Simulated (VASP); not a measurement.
# Band structure of ZrS₂, by element

ZrS₂, trigonal, space group P3̄m1 (No. 164); a = 3.661 Å and c = 5.827 Å. Calculated in VASP with the TB-mBJ functional (a plane-wave cutoff of 350 eV and 8 × 8 × 4 k-points). The size of the dots shows how much of each state lies on each element, as shares of the weight projected on atoms.

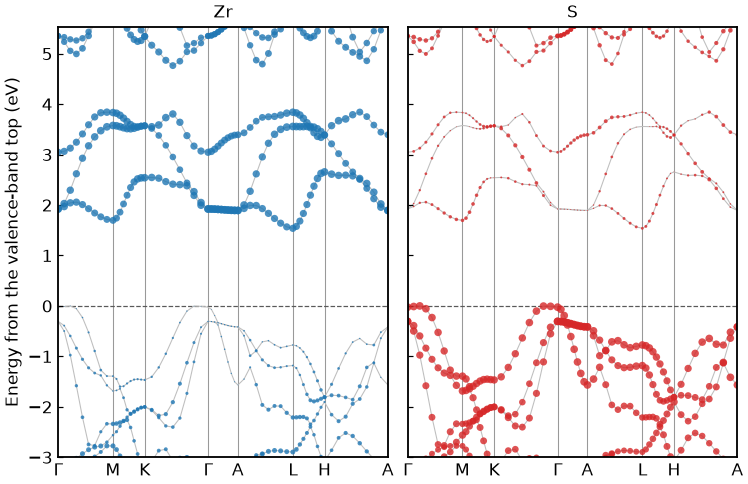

At the valence-band top, between Γ and M (about 22 % of the way from Γ), nearly all of the weight lies on S. At the conduction-band bottom, at L, 87 % of the weight lies on Zr and 13 % on S. On the lines shown, the highest filled state is between Γ and M (about 22 % of the way from Γ), the lowest empty one at L. The gap between them is 1.54 eV and indirect; the smallest vertical gap is 1.95 eV, at Γ. Another maximum, between Γ and K (about 22 % of the way from Γ), lies only 4 meV lower.

The run (VASP, SCF and bands, TB-mBJ, ZrS2, 3 atoms, k-mesh 8×8×4, cutoff 350 eV) took 32 s on 4 MPI ranks of Intel Xeon 6975P-C (Granite Rapids), shared host.
